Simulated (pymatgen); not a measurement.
# X-ray and neutron powder patterns of EuCuSeO

EuCuSeO in the tetragonal space group P4/nmm, a = 4.022 Å and c = 8.993 Å (computed by DFT). The two patterns below are simulations from the same structure, for Cu Kα₁ radiation (1.5406 Å) and neutrons of 1 Å (without magnetic scattering). The axis Q = 4π sin θ/λ doesn’t depend on the wavelength, so lines of the same planes stand at the same place.

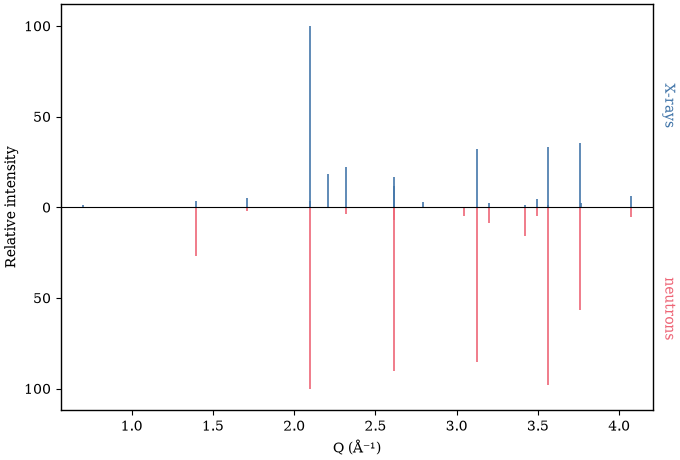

(102), at d = 2.998 Å, is the strongest line with both in the range shown. (112) goes from 17 % with X-rays to 90 % with neutrons. X-rays scatter from electrons, so Eu with 63 of them outweighs O with 8, and the atoms' scattering falls off towards high Q. Neutrons scatter from nuclei, without such a fall-off, and with scattering lengths that have nothing to do with the number of electrons: 7.2 fm for Eu, 8.0 fm for Se, 7.7 fm for Cu and 5.8 fm for O. The X-ray pattern was computed with the atoms at rest, the neutron pattern with B factors of 0.9 to 1.4 Å². Both patterns are scaled to their strongest line in the range shown; lines under about 1 % are missing. Whether EuCuSeO takes this structure at room conditions isn't tested here.

Wall times of the underlying runs (pymatgen, EuCuSeO), all on 1 thread of Arm Neoverse V2, shared host:

| run | wall time |
| --- | --- |
| X-ray powder pattern | 1.4 s |
| neutron powder pattern | 1.3 s |
